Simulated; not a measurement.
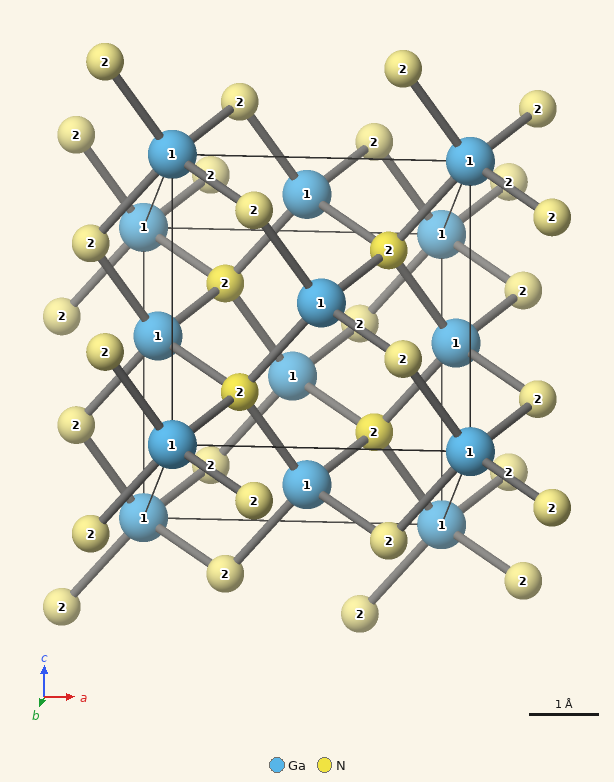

The starting structure (ball-and-stick view of the cell 4 times as large as that of the calculation, set on its symmetry axes, seen at an oblique angle; neighbours outside the cell are drawn fainter; atoms are numbered from 1 in the order of the input).

## Geometry relaxation, with input and output: GaN (part 1 of 2)

System: GaN (F-43m, 2 atoms in the cell).
Method: DFT LDA, scalar-relativistic, plane waves, PAW, no spin polarisation.

The structure derives from a Materials Project entry. It belongs to a series of runs on one base structure; here: relaxed at 35 GPa. Figures and captions count atoms from 1; the log counts them from 0 in places.

### Input
```yaml
crystal:
  lattice:
    - [0.0, 2.1723378685, 2.1723378685]
    - [2.1723378685, 0.0, 2.1723378685]
    - [2.1723378685, 2.1723378685, 0.0]
  atoms:
    - { symbol: Ga, position: [0.0, 0.0, 0.0] }
    - { symbol: "N", position: [0.75, 0.75, 0.75] }
basis:
  ecutwfc: 420
kpoints:
  mp_grid: { grid: [12, 12, 12] }
hamiltonian:
  xc: lda
scf:
  occupations: { method: fixed }
output:
  forces: true
  stress: true
  eigenvalues: true
  write_density: true
  write_potential: true
  elf: true
  volumetric_format: npy
relax:
  adjacent_minimum: "off"
  f_tol: 0.001
  max_steps: 60
  cell: { stress_tol: 0.02, p_target: 35.0 }
```

Command:
```bash
dft run input.yaml --threads 1 --pin off --max-ram 3072MiB --backend cpu --events-out ev --progress --plain --runs-dir out
```

### What the program printed
```
Engine: dft, x86_64-unknown-linux-gnu
Pseudopotentials: kind: paw
Pseudopotential: Ga, paw, valence charge 13, recommended cutoff 420 eV (normal), Ga.paw
Pseudopotential: N, paw, valence charge 5, recommended cutoff 420 eV (normal), N.paw
Functional definition: SPW92
  exchange = slater_x
  correlation = pw_c
Crystal: 2 atoms, lattice volume = 20.503 Å³
Basis set: ecut = 420 eV, 411 PW (Γ)
Bands: 13, of which v1, the nominal top of the filled ones, is band 9 counted from 1 (8 counted from 0)
Symmetry: 24 space group operations
Space group: F-43m (ITA 216), of the structure as read, at distance tolerance 2.7e-5 Å
k-points: 72 of 1728 (time reversal used)
Non-local potential: Ga, projectors of the file, l = 0: 2, l = 1: 2, l = 2: 3, l = 3: 1
Non-local potential: N, projectors of the file, l = 0: 2, l = 1: 2, l = 2: 1
PAW form: soft (Blöchl's): semilocal exchange-correlation on the pseudo side does not see the compensation charge
PAW frozen core: Ga, regenerated for the run's functional, and the local potential with it (the file was generated under x = pbe(κ = 0.804, μ = 0.2195149727645171), c = pbe(β = 0.06672455060314922))
PAW frozen core: N, regenerated for the run's functional, and the local potential with it (the file was generated under x = pbe(κ = 0.804, μ = 0.2195149727645171), c = pbe(β = 0.06672455060314922))
PAW one-centre angular grid: Ga, 590 points (default); XC on 64 Gauss nodes
PAW one-centre angular grid: N, 110 points (default); XC on 64 Gauss nodes
Initial density: superposition of atomic densities (neutral atoms: chi_scale 0, normalization atom), corrected by the library's trained network
Initial wavefunctions: pseudopotential atomic-orbital guess
Functional: x = slater, c = lda
SCF iter   1: F=—  HF=-4082.008027 eV  |F-HF|=—  |Δ(HF+E_count)|=         —  Δρ=1.25e-2  dr2=2.86e-2  ethr=1.77e-3  ⟨swp⟩=4.6  Hψ=4433  notcnv=0  defer=109
preconditioner: auto → none  [insulator: Δε(μ)=2.353 eV  Ē_g=19.524 eV  n_scr=8 (ndim 8)  ℏωp=34.8 eV  f_vac=0.000  ε∞_Penn≈4.2]
SCF iter   2: F=—  HF=-4082.000281 eV  |F-HF|=—  |Δ(HF+E_count)|=   7.75e-3  Δρ=5.46e-3  dr2=3.69e-3  ethr=1.59e-4  ⟨swp⟩=2.5  Hψ=2021  notcnv=0  defer=142
SCF iter   3: F=—  HF=-4081.999081 eV  |F-HF|=—  |Δ(HF+E_count)|=   1.20e-3  Δρ=1.65e-3  dr2=2.25e-4  ethr=2.05e-5  ⟨swp⟩=2.1  Hψ=1295  notcnv=0  defer=142
SCF iter   4: F=—  HF=-4081.998995 eV  |F-HF|=—  |Δ(HF+E_count)|=   8.68e-5  Δρ=5.76e-4  dr2=2.16e-5  ethr=1.25e-6  ⟨swp⟩=2.9  Hψ=1671  notcnv=0  defer=140
SCF iter   5: F=—  HF=-4081.998980 eV  |F-HF|=—  |Δ(HF+E_count)|=   1.47e-5  Δρ=3.99e-5  dr2=1.43e-7  ethr=1.20e-7  ⟨swp⟩=2.1  Hψ=1539  notcnv=0
SCF iter   6: F=-4081.998980 eV  HF=-4081.998980 eV  |F-HF|=9.36e-9  |Δ(HF+E_count)|=   1.87e-8  Δρ=9.43e-6  dr2=8.68e-9  ethr=5.56e-10  ⟨swp⟩=9.0  Hψ=6294  notcnv=0
SCF 1 converged in 6 iterations: F = -4081.998980 eV  dr2 = 8.68e-9
  greatest PAW one-centre occupation: 0.996 electrons in one spin orbital (limit 2), on the Ga atom at site 0 (counted from 0), in its partial waves of l = 2
relax step   1: F+E_penalty+E_count = -4081.99897985 eV  Δ(F+E_penalty+E_count) = +0.000e0 eV  max|allowed force component| = 1.665e-16 eV/Å  Δτ_max = 0.0000 Å  P = +17.999 GPa  Ω = 20.503 Å³  (6 SCF iters, dr2 threshold 1.00e-7 eV, accepted)
Crystal: 2 atoms, lattice volume = 19.702 Å³
Basis set: ecut = 420 eV, 387 PW (Γ)
Initial density: handed on by an earlier stage of this run
Initial wavefunctions: those handed on with the density
iter 1 solved again at ethr=1.02e-4 eV; its pass at ethr=3.10e-3 eV (dr2=1.83e-2 eV) is discarded
SCF iter   1: F=—  HF=-4081.888986 eV  |F-HF|=—  |Δ(HF+E_count)|=         —  Δρ=9.42e-3  dr2=1.84e-2  ethr=1.02e-4  ⟨swp⟩=1.0  Hψ=5613  notcnv=0  defer=1
preconditioner: auto → none  [insulator: Δε(μ)=2.772 eV  Ē_g=19.900 eV  n_scr=8 (ndim 8)  ℏωp=35.5 eV  f_vac=0.000  ε∞_Penn≈4.2]
SCF iter   2: F=—  HF=-4081.884081 eV  |F-HF|=—  |Δ(HF+E_count)|=   4.90e-3  Δρ=4.30e-3  dr2=2.72e-3  ethr=1.02e-4  ⟨swp⟩=2.4  Hψ=1630  notcnv=0  defer=142
SCF iter   3: F=—  HF=-4081.883254 eV  |F-HF|=—  |Δ(HF+E_count)|=   8.27e-4  Δρ=8.70e-4  dr2=7.58e-5  ethr=1.51e-5  ⟨swp⟩=2.1  Hψ=1299  notcnv=0  defer=142
SCF iter   4: F=—  HF=-4081.883240 eV  |F-HF|=—  |Δ(HF+E_count)|=   1.39e-5  Δρ=2.37e-4  dr2=7.05e-6  ethr=4.21e-7  ⟨swp⟩=2.8  Hψ=1670  notcnv=0  defer=106
SCF iter   5: F=-4081.883236 eV  HF=-4081.883236 eV  |F-HF|=3.33e-8  |Δ(HF+E_count)|=   3.98e-6  Δρ=3.24e-5  dr2=6.64e-8  ethr=1.11e-9  ⟨swp⟩=8.0  Hψ=7016  notcnv=0
SCF 2 converged in 5 iterations: F = -4081.883236 eV  dr2 = 6.64e-8
relax step   2: F+E_penalty+E_count = -4081.88323591 eV  Δ(F+E_penalty+E_count) = +1.157e-1 eV  max|allowed force component| = 1.850e-17 eV/Å  Δτ_max = 0.0000 Å  P = +30.180 GPa  Ω = 19.702 Å³  energy of the carried Pulay correction = +3.625e-3 eV  (5 SCF iters, dr2 threshold 2.00e-7 eV, accepted)
Crystal: 2 atoms, lattice volume = 19.403 Å³
Basis set: ecut = 420 eV, 339 PW (Γ)
iter 1 solved again at ethr=1.59e-5 eV; its pass at ethr=3.10e-3 eV (dr2=2.86e-3 eV) is discarded
SCF iter   1: F=—  HF=-4081.824298 eV  |F-HF|=—  |Δ(HF+E_count)|=         —  Δρ=3.79e-3  dr2=2.91e-3  ethr=1.59e-5  ⟨swp⟩=1.4  Hψ=4972  notcnv=0  defer=142
preconditioner: auto → none  [insulator: Δε(μ)=2.828 eV  Ē_g=20.033 eV  n_scr=8 (ndim 8)  ℏωp=35.8 eV  f_vac=0.000  ε∞_Penn≈4.2]
SCF iter   2: F=—  HF=-4081.823511 eV  |F-HF|=—  |Δ(HF+E_count)|=   7.88e-4  Δρ=1.69e-3  dr2=4.03e-4  ethr=1.59e-5  ⟨swp⟩=2.4  Hψ=1648  notcnv=0  defer=142
SCF iter   3: F=—  HF=-4081.823387 eV  |F-HF|=—  |Δ(HF+E_count)|=   1.23e-4  Δρ=3.50e-4  dr2=1.16e-5  ethr=2.24e-6  ⟨swp⟩=2.0  Hψ=1291  notcnv=0  defer=134
SCF iter   4: F=—  HF=-4081.823386 eV  |F-HF|=—  |Δ(HF+E_count)|=   8.89e-7  Δρ=9.94e-5  dr2=1.23e-6  ethr=6.44e-8  ⟨swp⟩=2.4  Hψ=1595  notcnv=0
SCF iter   5: F=-4081.823386 eV  HF=-4081.823386 eV  |F-HF|=6.05e-9  |Δ(HF+E_count)|=   7.99e-7  Δρ=1.50e-5  dr2=1.38e-8  ethr=1.11e-9  ⟨swp⟩=9.5  Hψ=7744  notcnv=0
SCF 3 converged in 5 iterations: F = -4081.823386 eV  dr2 = 1.38e-8
  Residual-converged pass: ⟨swp⟩=1.1  Hψ=1231  notcnv=0  max |occ|·‖R‖ = 7.0e-9 eV (tolerance 1.0e-8 eV)  dr2=1.38e-8  dr2_onsite=8.32e-9  max |Δocc| = 0.0e0
relax step   3: F+E_penalty+E_count = -4081.82338555 eV  Δ(F+E_penalty+E_count) = +5.985e-2 eV  max|allowed force component| = 3.296e-17 eV/Å  Δτ_max = 0.0000 Å  P = +35.370 GPa  Ω = 19.403 Å³  energy of the carried Pulay correction = +5.020e-3 eV  (5 SCF iters, dr2 threshold 2.00e-7 eV, accepted)
Crystal: 2 atoms, lattice volume = 19.423 Å³
iter 1 solved again at ethr=7.98e-8 eV; its pass at ethr=3.10e-3 eV (dr2=1.44e-5 eV) is discarded
SCF iter   1: F=—  HF=-4081.827816 eV  |F-HF|=—  |Δ(HF+E_count)|=         —  Δρ=2.67e-4  dr2=1.45e-5  ethr=7.98e-8  ⟨swp⟩=1.3  Hψ=4812  notcnv=0
preconditioner: auto → none  [insulator: Δε(μ)=2.793 eV  Ē_g=20.022 eV  n_scr=8 (ndim 8)  ℏωp=35.7 eV  f_vac=0.000  ε∞_Penn≈4.2]
SCF iter   2: F=—  HF=-4081.827812 eV  |F-HF|=—  |Δ(HF+E_count)|=   3.95e-6  Δρ=1.18e-4  dr2=1.99e-6  ethr=7.98e-8  ⟨swp⟩=2.0  Hψ=1458  notcnv=0
SCF iter   3: F=-4081.827811 eV  HF=-4081.827811 eV  |F-HF|=2.79e-8  |Δ(HF+E_count)|=   6.25e-7  Δρ=2.55e-5  dr2=5.89e-8  ethr=1.11e-9  ⟨swp⟩=8.0  Hψ=6658  notcnv=0
SCF 4 converged in 3 iterations: F = -4081.827811 eV  dr2 = 5.89e-8
relax step   4: F+E_penalty+E_count = -4081.82781107 eV  Δ(F+E_penalty+E_count) = -4.426e-3 eV  max|allowed force component| = 5.089e-17 eV/Å  Δτ_max = 0.0000 Å  P = +35.002 GPa  Ω = 19.423 Å³  energy of the carried Pulay correction = +4.924e-3 eV  (3 SCF iters, dr2 threshold 2.00e-7 eV, accepted)
Initial wavefunctions: pseudopotential atomic-orbital guess (no wavefunctions were taken with the density)
iter 1 solved again at ethr=3.23e-8 eV; its pass at ethr=3.10e-3 eV (dr2=5.81e-6 eV) is discarded
SCF iter   1: F=—  HF=-4081.824008 eV  |F-HF|=—  |Δ(HF+E_count)|=         —  Δρ=3.39e-4  dr2=3.42e-6  ethr=3.23e-8  ⟨swp⟩=3.0  Hψ=7262  notcnv=0  defer=99
preconditioner: auto → none  [insulator: Δε(μ)=2.791 eV  Ē_g=20.022 eV  n_scr=8 (ndim 8)  ℏωp=35.7 eV  f_vac=0.000  ε∞_Penn≈4.2]
SCF iter   2: F=—  HF=-4081.824013 eV  |F-HF|=—  |Δ(HF+E_count)|=   4.76e-6  Δρ=1.70e-4  dr2=1.28e-6  ethr=1.90e-8  ⟨swp⟩=2.8  Hψ=1577  notcnv=0  defer=25
SCF iter   3: F=—  HF=-4081.824012 eV  |F-HF|=—  |Δ(HF+E_count)|=   8.89e-7  Δρ=6.75e-5  dr2=2.41e-7  ethr=7.09e-9  ⟨swp⟩=2.9  Hψ=1565  notcnv=0
SCF iter   4: F=—  HF=-4081.824012 eV  |F-HF|=—  |Δ(HF+E_count)|=   1.66e-8  Δρ=5.10e-6  dr2=1.25e-9  ethr=1.34e-9  ⟨swp⟩=2.4  Hψ=1570  notcnv=0
SCF iter   5: F=—  HF=-4081.824012 eV  |F-HF|=—  |Δ(HF+E_count)|=  2.94e-10  Δρ=8.65e-7  dr2=7.81e-11  ethr=6.93e-12  ⟨swp⟩=2.2  Hψ=1400  notcnv=0
SCF iter   6: F=-4081.824012 eV  HF=-4081.824012 eV  |F-HF|=9.09e-13  |Δ(HF+E_count)|=  6.37e-11  Δρ=1.29e-7  dr2=1.53e-12  ethr=1.00e-12  ⟨swp⟩=5.2  Hψ=5486  notcnv=0
SCF 5 converged in 6 iterations: F = -4081.824012 eV  dr2 = 1.53e-12
relax step   5: F+E_penalty+E_count = -4081.82401195 eV  Δ(F+E_penalty+E_count) = +3.799e-3 eV  max|allowed force component| = 5.551e-17 eV/Å  Δτ_max = 0.0000 Å  P = +34.691 GPa  Ω = 19.423 Å³  stress off target by 3.09e-1 GPa  SCF on the basis re-selected at this cell (its energy is not comparable with the rows above)  (6 SCF iters)
basis re-selected at this cell: Δ(F+E_penalty+E_count) = +3.799e-3 eV, ΔP = -0.311 GPa vs the last step (what re-selecting the basis moved, of the pressure what is left beyond the Pulay correction that the steps carried, after the strain that the cell walked since its last selection, with what the two solves' SCF thresholds leave and, on support functions, any second-order correction that the steps lacked; it is no measure of the basis error at this ecutwfc). This SCF's stress stands 3.09e-1 GPa from its target on what of the cell is left free (relax.cell.stress_tol is 2.00e-2 GPa) and its largest allowed force component is 5.55e-17 eV/Å (relax.f_tol is 1.00e-3 eV/Å): not within both, so this SCF does not close the relaxation
Crystal: 2 atoms, lattice volume = 19.406 Å³
iter 1 solved again at ethr=5.60e-8 eV; its pass at ethr=3.10e-3 eV (dr2=1.01e-5 eV) is discarded
SCF iter   1: F=—  HF=-4081.820327 eV  |F-HF|=—  |Δ(HF+E_count)|=         —  Δρ=2.24e-4  dr2=1.02e-5  ethr=5.60e-8  ⟨swp⟩=1.6  Hψ=4901  notcnv=0
preconditioner: auto → none  [insulator: Δε(μ)=2.798 eV  Ē_g=20.030 eV  n_scr=8 (ndim 8)  ℏωp=35.8 eV  f_vac=0.000  ε∞_Penn≈4.2]
SCF iter   2: F=—  HF=-4081.820324 eV  |F-HF|=—  |Δ(HF+E_count)|=   2.77e-6  Δρ=9.93e-5  dr2=1.40e-6  ethr=5.60e-8  ⟨swp⟩=2.0  Hψ=1482  notcnv=0
SCF iter   3: F=-4081.820324 eV  HF=-4081.820324 eV  |F-HF|=1.32e-8  |Δ(HF+E_count)|=   4.32e-7  Δρ=2.06e-5  dr2=3.99e-8  ethr=1.11e-9  ⟨swp⟩=10.0  Hψ=6885  notcnv=0
SCF 6 converged in 3 iterations: F = -4081.820324 eV  dr2 = 3.99e-8
relax step   6: F+E_penalty+E_count = -4081.82032364 eV  Δ(F+E_penalty+E_count) = +3.688e-3 eV  max|allowed force component| = 2.949e-17 eV/Å  Δτ_max = 0.0000 Å  P = +34.999 GPa  Ω = 19.406 Å³  energy of the carried Pulay correction = +7.735e-5 eV  (3 SCF iters, dr2 threshold 2.00e-7 eV, accepted)
iter 1 solved again at ethr=2.30e-8 eV; its pass at ethr=3.10e-3 eV (dr2=4.14e-6 eV) is discarded
SCF iter   1: F=—  HF=-4081.820280 eV  |F-HF|=—  |Δ(HF+E_count)|=         —  Δρ=2.17e-5  dr2=4.17e-8  ethr=2.30e-8  ⟨swp⟩=3.0  Hψ=7290  notcnv=0  defer=102
preconditioner: auto → none  [insulator: Δε(μ)=2.797 eV  Ē_g=20.030 eV  n_scr=8 (ndim 8)  ℏωp=35.8 eV  f_vac=0.000  ε∞_Penn≈4.2]
SCF iter   2: F=—  HF=-4081.820281 eV  |F-HF|=—  |Δ(HF+E_count)|=   1.01e-6  Δρ=9.76e-6  dr2=8.32e-9  ethr=2.31e-10  ⟨swp⟩=2.1  Hψ=1226  notcnv=0  defer=26
SCF iter   3: F=—  HF=-4081.820281 eV  |F-HF|=—  |Δ(HF+E_count)|=  7.34e-10  Δρ=3.71e-6  dr2=2.43e-9  ethr=4.62e-11  ⟨swp⟩=2.0  Hψ=1568  notcnv=0  defer=26
SCF iter   4: F=—  HF=-4081.820281 eV  |F-HF|=—  |Δ(HF+E_count)|=   1.22e-9  Δρ=4.35e-7  dr2=1.28e-11  ethr=1.35e-11  ⟨swp⟩=2.0  Hψ=1523  notcnv=0  defer=26
SCF iter   5: F=—  HF=-4081.820281 eV  |F-HF|=—  |Δ(HF+E_count)|=  7.73e-12  Δρ=2.14e-7  dr2=5.39e-12  ethr=1.00e-12  ⟨swp⟩=6.6  Hψ=4924  notcnv=0
SCF iter   6: F=-4081.820281 eV  HF=-4081.820281 eV  |F-HF|=4.55e-13  |Δ(HF+E_count)|=  8.19e-12  Δρ=1.15e-8  dr2=1.71e-14  ethr=1.00e-12  ⟨swp⟩=4.9  Hψ=3432  notcnv=0
SCF 7 converged in 6 iterations: F = -4081.820281 eV  dr2 = 1.71e-14
relax step   7: F+E_penalty+E_count = -4081.82028056 eV  Δ(F+E_penalty+E_count) = +4.308e-5 eV  max|allowed force component| = 5.551e-17 eV/Å  Δτ_max = 0.0000 Å  P = +34.996 GPa  Ω = 19.406 Å³  stress off target by 3.98e-3 GPa  SCF on the basis re-selected at this cell (its energy is not comparable with the rows above)  (6 SCF iters)
```

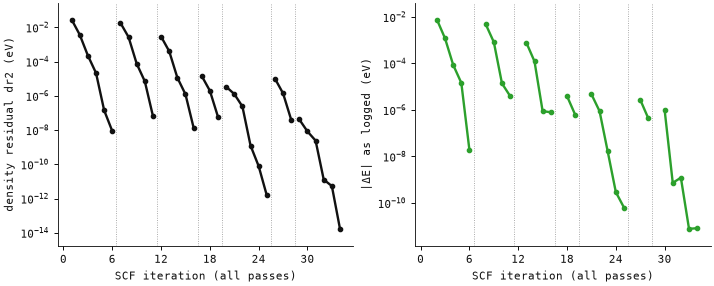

Convergence of the self-consistent field: density residual dr2 and size of the energy change against the SCF iteration. The dotted lines part the SCF passes of the relaxation: geometry steps, rejected trials and re-solves on a re-selected basis. The 7 passes take 3 to 6 iterations each, 34 in all.

The LDA cell relaxation behind this (2 atoms in its input) took 18 s of wall time on one thread of Intel Xeon Platinum 8488C (Sapphire Rapids), with a peak memory of 0.37 GiB. The host was shared, and the program was a development build.
